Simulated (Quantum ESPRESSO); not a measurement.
# Infrared lines of Si

Si (space group P6₃/mmc, No. 194); a = 3.805 Å and c = 12.501 Å. The modes were computed with LDA in Quantum ESPRESSO (a plane-wave cutoff of 435 eV and 9 × 9 × 4 k-points), at the computed lattice constants. Each line is drawn with a width of 12 cm⁻¹, chosen for the plot; the lines are those of transverse modes, and the longitudinal ones of polar modes lie higher.

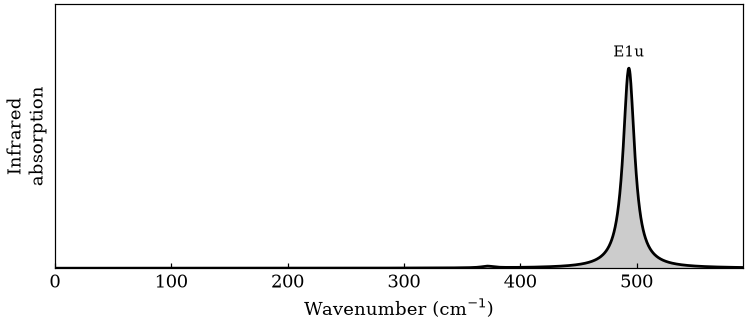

## Questions

1. At which wavenumber is the strongest infrared line?
2. How many lines does the infrared spectrum show, counting those above 3 % of the strongest?

## Answers

1. 493.4 cm⁻¹.
2. One, although there are 21 optical modes at the zone centre.

```
frequency (cm⁻¹)  modes  infrared (strongest = 100)
            85.6      2                           0
            93.4      2                           0
           100.1      2                           0
           230.4      1                           0
           234.9      1                           0
           371.8      1                         0.8
           414.5      1                           0
           476.9      1                           0
           487.1      1                           0
           493.4      2                         100
           497.2      2                           0
           497.4      2                           0
           510.6      1                           0
           510.6      2                           0
```

Si normally takes another structure (Fd3̄m).

Measured cost of this study's runs, whether or not they are used above (LDA, Si, 8 atoms, k-mesh 9×9×4, cutoff 32 Ry), on shared hosts:

| program | run | q-mesh | hardware | wall time |
| --- | --- | --- | --- | --- |
| Quantum ESPRESSO's pw.x | SCF | – | 4 MPI ranks of Arm Neoverse V2 | 13 s |
| Quantum ESPRESSO's ph.x | phonons by linear response | 3×3×1 | 4 MPI ranks of Arm Neoverse V2 | 67 min |
| Quantum ESPRESSO's dynmat.x | zone-centre modes, IR and Raman | – | 1 thread of Arm Neoverse V2 | 0.47 s |

Each time is that of one step. Some steps read the files of earlier runs, which need not all be listed here.

[This study's Quantum ESPRESSO runs used version 7.5.]
